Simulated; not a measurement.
# CHBS (triplet): correlated methods under varied settings at distance C2–H4 = 0.980 Å

What do other methods and options give for CHBS (triplet) at this geometry, and how long do they take?

The runs use an electronic-structure code, Gaussian basis; the settings change from run to run.

19 further runs of the same task are left out: 2 for a mislabelled method, 13 that didn't finish, 4 set aside as unsound or not needed.

## 1. The geometry

The geometry derives from a PBE0/def2-TZVP stationary point (not a proven minimum). One bond is set to the value named and the two fragments are kept rigid.

4 atoms, charge 0, spin multiplicity 3.

Atoms are counted from 1 here; the program's logs count them from 0.

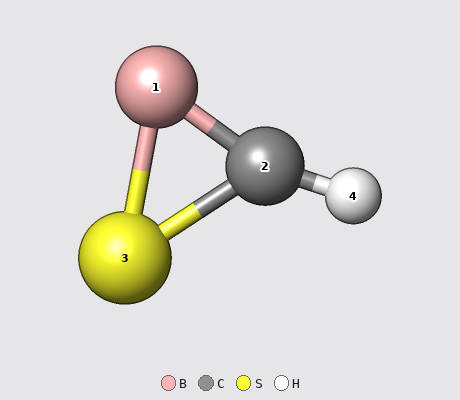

The geometry (boron pink, carbon grey, sulfur yellow, hydrogen white); atoms are numbered from 1 in the order of the file.

Geometry (Å):

| atom | x (Å) | y (Å) | z (Å) |
| --- | --- | --- | --- |
| B1 | 0.0000 | -0.9393 | 0.8063 |
| C2 | 0.0000 | 0.4580 | 1.0276 |
| S3 | 0.0000 | 0.1032 | -0.7028 |
| H4 | 0.0000 | 1.3348 | 1.4652 |

## 2. MP2 on ROHF/cc-pVDZ

Input file in.yaml:

```yaml
crystal:
  periodic: [false, false, false]
  atoms:
    - {symbol: B, position_ang: [0.000000, -0.939256, 0.806335]}
    - {symbol: C, position_ang: [0.000000, 0.457979, 1.027581]}
    - {symbol: S, position_ang: [0.000000, 0.103172, -0.702826]}
    - {symbol: H, position_ang: [0.000000, 1.334836, 1.465213]}
basis:
  gaussian: {orbitals: cc-pVDZ}
magnetization: {spin_polarized: false, initial_magnetization: 2}
correlation: {method: mp2, electrons: outside_noble_gas}
accuracy: high
output: {forces: true}
```

Run with:

```console
$ dft run in.yaml --threads 1 --pin off --events-out ev --progress --plain --max-ram 2393MiB
```

Log:

```text
Functional definition: HF
  name "HF"
  cite "Fock, Z. Phys. 61, 126 (1930) doi:10.1007/BF01340294"
  parent pbe
  exchange = exact_x
  correlation = 0
1130 factors; integrals over basis functions are off by at most 3.5e-9 eV
mean field evaluation 1: about -12530.3784 eV, gradient 1.6e1 eV
mean field evaluation 2: about -12530.4860 eV, gradient 1.6e1 eV
mean field evaluation 4: about -12531.9019 eV, gradient 3.6e0 eV
mean field evaluation 8: about -12531.9919 eV, gradient 3.3e-1 eV
mean field evaluation 16: about -12531.9930 eV, gradient 1.6e-7 eV
mean field -12531.99304511 eV, -460.5422499180 hartree, gradient 2.6e-8 eV, S^2 2.000000; 0 other end points of the search recorded, 0 dependent functions left out
mean field evaluation 32: about -12532.1900 eV, gradient 2.4e-4 eV
7 core orbitals not correlated: weight in the atoms' cores, before any rotation towards them, 1.000 or more for the frozen orbitals, at most 0.000 for the correlated occupied ones
reference -12531.99304511 eV, -460.5422499180 hartree; 8, 6 occupied and 36, 38 virtual orbitals, 1130 factors
second order -8.41696080 eV of doubles, -0.10858645 eV of singles
the calculation of the forces begins
Total energy: -12540.51859236 eV, -460.8555580004 hartree
Atom 0 at     0.000000    -0.939256     0.806335 Å, force     0.000000    -0.743740     0.690904 eV/Å
Atom 1 at     0.000000     0.457979     1.027581 Å, force    -0.000000    -4.697499    -1.845495 eV/Å
Atom 2 at     0.000000     0.103172    -0.702826 Å, force    -0.000000     0.445927    -1.243818 eV/Å
Atom 3 at     0.000000     1.334836     1.465213 Å, force     0.000000     4.995311     2.398409 eV/Å
Dipole moment:     0.000000     0.196155    -0.033314 e Å
```

Run time: 2.6 s. Hardware: 1 thread of Arm Neoverse V1, shared host.

## 3. CCSD(T) on ROHF/cc-pVDZ

in.yaml: that of step 2 with these lines changed.

```diff
@@ -10,4 +10,3 @@
 magnetization: {spin_polarized: false, initial_magnetization: 2}
-correlation: {method: mp2, electrons: outside_noble_gas}
-accuracy: high
-output: {forces: true}
+correlation: {method: ccsd_t, electrons: valence}
+scf: {omitted_lower_state_checks: [cluster_reference]}
```

The command is unchanged.

Log (excerpt; [...] marks lines left out):

```text
Functional definition: HF
  name "HF"
  cite "Fock, Z. Phys. 61, 126 (1930) doi:10.1007/BF01340294"
  parent pbe
[...]
500 factors; integrals over basis functions are off by at most 1.1e-3 eV
[...]
mean field -12531.99298334 eV, -460.5422476477 hartree, gradient 2.0e-6 eV, S^2 2.000000; 0 other end points of the search recorded, 0 dependent functions left out
7 core orbitals not correlated: weight in the atoms' cores, before any rotation towards them, 1.000 or more for the frozen orbitals, at most 0.000 for the correlated occupied ones
reference -12531.99298334 eV, -460.5422476477 hartree; 8, 6 occupied and 36, 38 virtual orbitals, 500 factors
second order -8.41693869 eV of doubles, -0.10858643 eV of singles
cycle   1  -8.78756053 eV  change   -2.6e-1 eV  update   8.5e-2
[...]
cycle  12  -9.14593637 eV  change    2.4e-6 eV  update   8.7e-6
perturbative correction -0.40891102 eV, -0.0150272027 hartree
Total energy: -12541.54783073 eV, -460.8933818128 hartree
Checks for a lower state left out: cluster_reference
```

Run time: 1.5 s. Hardware: 1 thread of Arm Neoverse V1, shared host.

From the report: correlation -9.5548 eV; T1 0.026; largest double amplitude 0.04.

## 4. HF/6-31G*

Input file in.yaml:

```yaml
crystal:
  periodic: [false, false, false]
  atoms:
    - {symbol: B, position_ang: [0.000000, -0.939256, 0.806335]}
    - {symbol: C, position_ang: [0.000000, 0.457979, 1.027581]}
    - {symbol: S, position_ang: [0.000000, 0.103172, -0.702826]}
    - {symbol: H, position_ang: [0.000000, 1.334836, 1.465213]}
basis:
  gaussian: {orbitals: "6-31G*"}
magnetization: {spin_polarized: true, initial_magnetization: 2}
hamiltonian: {xc: hf}
output: {forces: true, orbitals: {seedname: orbitals}}
```

The command is unchanged.

Log (excerpt; [...] marks lines left out):

```text
Functional definition: HF
  name "HF"
  cite "Fock, Z. Phys. 61, 126 (1930) doi:10.1007/BF01340294"
  parent pbe
[...]
486 factors; integrals over basis functions are off by at most 1.2e-3 eV
[...]
mean field -12531.47522880 eV, -460.5232205196 hartree, gradient 4.4e-5 eV, S^2 2.024134; 0 other end points of the search recorded, 0 dependent functions left out
[...]
reference -12531.47522880 eV, -460.5232205196 hartree; 15, 13 occupied and 36, 38 virtual orbitals, 486 factors
Total energy: -12531.47522880 eV, -460.5232205196 hartree
Atom 0 at     0.000000    -0.939256     0.806335 Å, force    -0.000000    -0.190168    -0.119314 eV/Å
Atom 1 at     0.000000     0.457979     1.027581 Å, force    -0.000000    -3.800313    -1.887071 eV/Å
Atom 2 at     0.000000     0.103172    -0.702826 Å, force    -0.000000    -0.110321    -0.082487 eV/Å
Atom 3 at     0.000000     1.334836     1.465213 Å, force     0.000000     4.100802     2.088872 eV/Å
Dipole moment:     0.000000     0.091975     0.195451 e Å
```

Wall time 0.57 s (1 thread of Arm Neoverse V1, shared host).

From the report: ⟨S²⟩ of the determinant 2.024 (pure triplet: 2.00).

## 5. MP2 on ROHF/def2-SVP

in.yaml: that of step 4 with these lines changed.

```diff
@@ -8,5 +8,4 @@
 basis:
-  gaussian: {orbitals: "6-31G*"}
-magnetization: {spin_polarized: true, initial_magnetization: 2}
-hamiltonian: {xc: hf}
-output: {forces: true, orbitals: {seedname: orbitals}}
+  gaussian: {orbitals: def2-SVP}
+magnetization: {spin_polarized: false, initial_magnetization: 2}
+correlation: {method: mp2, electrons: outside_noble_gas}
```

Launched as before.

Log:

```text
Functional definition: HF
  name "HF"
  cite "Fock, Z. Phys. 61, 126 (1930) doi:10.1007/BF01340294"
  parent pbe
  exchange = exact_x
  correlation = 0
501 factors; integrals over basis functions are off by at most 1.2e-3 eV
mean field evaluation 1: about -12525.4160 eV, gradient 1.7e1 eV
mean field evaluation 2: about -12525.4923 eV, gradient 1.7e1 eV
mean field evaluation 4: about -12526.9564 eV, gradient 3.4e0 eV
mean field evaluation 8: about -12527.0405 eV, gradient 3.0e-1 eV
mean field evaluation 16: about -12527.0415 eV, gradient 2.6e-6 eV
mean field -12527.04152359 eV, -460.3602848582 hartree, gradient 2.6e-6 eV, S^2 2.000000; 0 other end points of the search recorded, 0 dependent functions left out
7 core orbitals not correlated: weight in the atoms' cores, before any rotation towards them, 1.000 or more for the frozen orbitals, at most 0.000 for the correlated occupied ones
reference -12527.04152359 eV, -460.3602848582 hartree; 8, 6 occupied and 36, 38 virtual orbitals, 501 factors
second order -8.40218224 eV of doubles, -0.10414109 eV of singles
Total energy: -12535.54784691 eV, -460.6728864746 hartree
```

It took 0.54 s on 1 thread of Arm Neoverse V1, shared host.

## 6. HF/cc-pVDZ

in.yaml: that of step 5 with these lines changed.

```diff
@@ -8,4 +8,6 @@
 basis:
-  gaussian: {orbitals: def2-SVP}
+  gaussian: {orbitals: cc-pVDZ}
 magnetization: {spin_polarized: false, initial_magnetization: 2}
-correlation: {method: mp2, electrons: outside_noble_gas}
+hamiltonian: {xc: hf}
+accuracy: high
+output: {forces: true, orbitals: {seedname: orbitals}}
```

The command is unchanged.

Log (excerpt; [...] marks lines left out):

```text
Functional definition: HF
  name "HF"
  cite "Fock, Z. Phys. 61, 126 (1930) doi:10.1007/BF01340294"
  parent pbe
[...]
1130 factors; integrals over basis functions are off by at most 3.5e-9 eV
[...]
mean field -12531.99304511 eV, -460.5422499180 hartree, gradient 2.6e-8 eV, S^2 2.000000; 0 other end points of the search recorded, 0 dependent functions left out
[...]
reference -12531.99304511 eV, -460.5422499180 hartree; 15, 13 occupied and 36, 38 virtual orbitals, 1130 factors
Total energy: -12531.99304511 eV, -460.5422499180 hartree
Atom 0 at     0.000000    -0.939256     0.806335 Å, force     0.000000    -0.436798     0.179214 eV/Å
Atom 1 at     0.000000     0.457979     1.027581 Å, force    -0.000000    -4.117910    -2.144263 eV/Å
Atom 2 at     0.000000     0.103172    -0.702826 Å, force     0.000000     0.096186    -0.331851 eV/Å
Atom 3 at     0.000000     1.334836     1.465213 Å, force     0.000000     4.458522     2.296900 eV/Å
Dipole moment:    -0.000000     0.117009     0.162285 e Å
```

Run time: 1.4 s. Hardware: 1 thread of Arm Neoverse V1, shared host.

## 7. BCCD(T) on UHF/cc-pVDZ

in.yaml: that of step 6 with these lines changed.

```diff
@@ -9,5 +9,4 @@
   gaussian: {orbitals: cc-pVDZ}
-magnetization: {spin_polarized: false, initial_magnetization: 2}
-hamiltonian: {xc: hf}
-accuracy: high
-output: {forces: true, orbitals: {seedname: orbitals}}
+magnetization: {spin_polarized: true, initial_magnetization: 2}
+correlation: {method: bccd_t, electrons: outside_noble_gas}
+output: {forces: true}
```

Launched as before.

Log (excerpt; [...] marks lines left out):

```text
Functional definition: HF
  name "HF"
  cite "Fock, Z. Phys. 61, 126 (1930) doi:10.1007/BF01340294"
  parent pbe
[...]
500 factors; integrals over basis functions are off by at most 1.1e-3 eV
[...]
mean field -12532.18988880 eV, -460.5494837899 hartree, gradient 2.5e-6 eV, S^2 2.027515; 1 other end points of the search recorded, 0 dependent functions left out
determinant -12532.18988880 eV, -460.5494837899 hartree, with singles and doubles -12541.14862807 eV, -460.8787113856 hartree
determinant -12528.74337925 eV, -460.4228269003 hartree, with singles and doubles -12537.47935631 eV, -460.7438681357 hartree
7 core orbitals not correlated: weight in the atoms' cores, before any rotation towards them, 1.000 or more for the frozen orbitals, at most 0.000 for the correlated occupied ones
reference -12532.18988880 eV, -460.5494837899 hartree; 8, 6 occupied and 36, 38 virtual orbitals, 500 factors
second order -8.23077233 eV of doubles, -0.00000000 eV of singles
cycle   1  -8.93428472 eV  change    2.4e-2 eV  update   1.3e-2
[...]
cycle  13  -8.93649215 eV  change   2.5e-10 eV  update   8.7e-7
perturbative correction -0.42294273 eV, -0.0155428586 hartree
[...]
Total energy: -12541.54932367 eV, -460.8934366775 hartree
Atom 0 at     0.000000    -0.939256     0.806335 Å, force    -0.000000    -1.457351     0.463720 eV/Å
Atom 1 at     0.000000     0.457979     1.027581 Å, force     0.000000    -3.820000    -1.371765 eV/Å
Atom 2 at     0.000000     0.103172    -0.702826 Å, force    -0.000000     0.247784    -1.580355 eV/Å
Atom 3 at     0.000000     1.334836     1.465213 Å, force    -0.000000     5.029567     2.488399 eV/Å
Dipole moment:     0.000000     0.203107     0.020701 e Å
```

Run time: 9 s. Hardware: 1 thread of Arm Neoverse V1, shared host; peak memory 0.25 GiB.

From the report: ⟨S²⟩ of the determinant 2.028 (pure triplet: 2.00); correlation -9.3594 eV; largest double amplitude 0.04.

## 8. MP2 on UHF/cc-pVDZ

in.yaml: that of step 7 with these lines changed.

```diff
@@ -10,3 +10,3 @@
 magnetization: {spin_polarized: true, initial_magnetization: 2}
-correlation: {method: bccd_t, electrons: outside_noble_gas}
-output: {forces: true}
+correlation: {method: mp2, electrons: valence}
+scf: {lower_state_search: off}
```

Same command.

Log (excerpt; [...] marks lines left out):

```text
Functional definition: HF
  name "HF"
  cite "Fock, Z. Phys. 61, 126 (1930) doi:10.1007/BF01340294"
  parent pbe
[...]
500 factors; integrals over basis functions are off by at most 1.1e-3 eV
[...]
mean field -12532.18988880 eV, -460.5494837899 hartree, gradient 2.5e-6 eV, S^2 2.027515; 0 other end points of the search recorded, 0 dependent functions left out
7 core orbitals not correlated: weight in the atoms' cores, before any rotation towards them, 1.000 or more for the frozen orbitals, at most 0.000 for the correlated occupied ones
reference -12532.18988880 eV, -460.5494837899 hartree; 8, 6 occupied and 36, 38 virtual orbitals, 500 factors
second order -8.23077233 eV of doubles, -0.00000000 eV of singles
Total energy: -12540.42066113 eV, -460.8519590942 hartree
Checks for a lower state left out: stability, starts, cluster_reference, orbital_swaps, neighbouring_geometries, increment
```

Wall time 0.36 s (1 thread of Arm Neoverse V1, shared host).

From the report: ⟨S²⟩ of the determinant 2.028 (pure triplet: 2.00).

## 9. CCSD(T) on UHF/6-31G

in.yaml: that of step 8 with these lines changed.

```diff
@@ -8,5 +8,5 @@
 basis:
-  gaussian: {orbitals: cc-pVDZ}
+  gaussian: {orbitals: 6-31G}
 magnetization: {spin_polarized: true, initial_magnetization: 2}
-correlation: {method: mp2, electrons: valence}
-scf: {lower_state_search: off}
+correlation: {method: ccsd_t, electrons: outside_noble_gas}
+output: {forces: true}
```

The command is unchanged.

Log (excerpt; [...] marks lines left out):

```text
Functional definition: HF
  name "HF"
  cite "Fock, Z. Phys. 61, 126 (1930) doi:10.1007/BF01340294"
  parent pbe
[...]
425 factors; integrals over basis functions are off by at most 2.3e-4 eV
[...]
mean field -12529.43767745 eV, -460.4483418886 hartree, gradient 7.2e-6 eV, S^2 2.018141; 2 other end points of the search recorded, 0 dependent functions left out
determinant -12529.43767745 eV, -460.4483418886 hartree, with singles and doubles -12534.64644092 eV, -460.6397604152 hartree
determinant -12526.05741436 eV, -460.3241195111 hartree, with singles and doubles -12531.01851061 eV, -460.5064364356 hartree
determinant -12525.95648021 eV, -460.3204102494 hartree, with singles and doubles -12530.96070313 eV, -460.5043120498 hartree
7 core orbitals not correlated: weight in the atoms' cores, before any rotation towards them, 1.000 or more for the frozen orbitals, at most 0.000 for the correlated occupied ones
reference -12529.43767745 eV, -460.4483418886 hartree; 8, 6 occupied and 18, 20 virtual orbitals, 425 factors
second order -4.57795910 eV of doubles, -0.00000000 eV of singles
cycle   1  -5.20869495 eV  change    6.9e-5 eV  update   2.1e-3
[...]
cycle  10  -5.20973823 eV  change   -4.8e-7 eV  update   5.8e-7
perturbative correction -0.20147655 eV, -0.0074041268 hartree
[...]
Total energy: -12534.84889224 eV, -460.6472003640 hartree
Atom 0 at     0.000000    -0.939256     0.806335 Å, force     0.000000    -2.218782     1.775925 eV/Å
Atom 1 at     0.000000     0.457979     1.027581 Å, force    -0.000000    -2.912939     0.430042 eV/Å
Atom 2 at     0.000000     0.103172    -0.702826 Å, force    -0.000000     0.627953    -4.701749 eV/Å
Atom 3 at     0.000000     1.334836     1.465213 Å, force     0.000000     4.503767     2.495783 eV/Å
Dipole moment:    -0.000000     0.162958     0.096293 e Å
```

It took 2.1 s on 1 thread of Arm Neoverse V1, shared host.

From the report: ⟨S²⟩ of the determinant 2.018 (pure triplet: 2.00); correlation -5.4112 eV; T1 0.030; largest double amplitude 0.05.

## 10. BCCD on ROHF/cc-pVDZ

in.yaml: that of step 9 with these lines changed.

```diff
@@ -8,5 +8,5 @@
 basis:
-  gaussian: {orbitals: 6-31G}
-magnetization: {spin_polarized: true, initial_magnetization: 2}
-correlation: {method: ccsd_t, electrons: outside_noble_gas}
+  gaussian: {orbitals: cc-pVDZ}
+magnetization: {spin_polarized: false, initial_magnetization: 2}
+correlation: {method: bccd, electrons: outside_noble_gas}
 output: {forces: true}
```

Same command.

Log (excerpt; [...] marks lines left out):

```text
Functional definition: HF
  name "HF"
  cite "Fock, Z. Phys. 61, 126 (1930) doi:10.1007/BF01340294"
  parent pbe
[...]
500 factors; integrals over basis functions are off by at most 1.1e-3 eV
[...]
mean field -12531.99298334 eV, -460.5422476477 hartree, gradient 2.0e-6 eV, S^2 2.000000; 0 other end points of the search recorded, 0 dependent functions left out
7 core orbitals not correlated: weight in the atoms' cores, before any rotation towards them, 1.000 or more for the frozen orbitals, at most 0.000 for the correlated occupied ones
reference -12531.99298334 eV, -460.5422476477 hartree; 8, 6 occupied and 36, 38 virtual orbitals, 500 factors
second order -8.41693869 eV of doubles, -0.10858643 eV of singles
cycle   1  -8.81966198 eV  change   -2.9e-1 eV  update   8.5e-2
[...]
cycle  16  -9.13312824 eV  change    2.3e-7 eV  update   8.1e-7
[...]
Total energy: -12541.12611158 eV, -460.8778839198 hartree
Atom 0 at     0.000000    -0.939256     0.806335 Å, force     0.000000    -1.189433     0.383244 eV/Å
Atom 1 at     0.000000     0.457979     1.027581 Å, force     0.000000    -3.985471    -1.613098 eV/Å
Atom 2 at     0.000000     0.103172    -0.702826 Å, force    -0.000000     0.208513    -1.244555 eV/Å
Atom 3 at     0.000000     1.334836     1.465213 Å, force    -0.000000     4.966391     2.474409 eV/Å
Dipole moment:     0.000000     0.187232     0.033691 e Å
```

Run time: 6 s. Hardware: 1 thread of Arm Neoverse V1, shared host.

From the report: correlation -9.1331 eV; largest double amplitude 0.04.

## 11. The runs in one table

Where basis and cores are those of an earlier UCCSDT(Q)/cc-pVDZ run (-12541.6085 eV), and the state is the same kind, the miss against it is given.

| level | correlated | functions | energy (eV) | from UCCSDT(Q) (meV) | time |
| --- | --- | --- | --- | --- | --- |
| MP2 on ROHF/cc-pVDZ | outside noble gas | 51 | -12540.5186 | 1089.9 | 2.6 s |
| CCSD(T) on ROHF/cc-pVDZ | valence | 51 | -12541.5478 | 60.7 | 1.5 s |
| HF/6-31G* |  | 51 | -12531.4752 |  | 0.57 s |
| MP2 on ROHF/def2-SVP | outside noble gas | 51 | -12535.5478 |  | 0.54 s |
| HF/cc-pVDZ |  | 51 | -12531.9930 | 9615.5 | 1.4 s |
| BCCD(T) on UHF/cc-pVDZ | outside noble gas | 51 | -12541.5493 | 59.2 | 9 s |
| MP2 on UHF/cc-pVDZ | valence | 51 | -12540.4207 | 1187.8 | 0.36 s |
| CCSD(T) on UHF/6-31G | outside noble gas | 33 | -12534.8489 |  | 2.1 s |
| BCCD on ROHF/cc-pVDZ | outside noble gas | 51 | -12541.1261 | 482.4 | 6 s |

## 12. Outcome

| quantity | value |
| --- | --- |
| runs | 9 |
| quickest | MP2 on UHF/cc-pVDZ, 0.36 s |
| slowest | BCCD(T) on UHF/cc-pVDZ, 9 s |

**Reading.** Total energies in different bases, with other cores or another treatment of relativity can't be set against each other. BCCD(T) on UHF/cc-pVDZ took 25 times as long as MP2 on UHF/cc-pVDZ; the jobs differ in more than the method. Among the correlated runs with a miss given, it spans +59 to +1188 meV. Hartree-Fock, CASSCF and CASCI lack dynamic correlation by design.
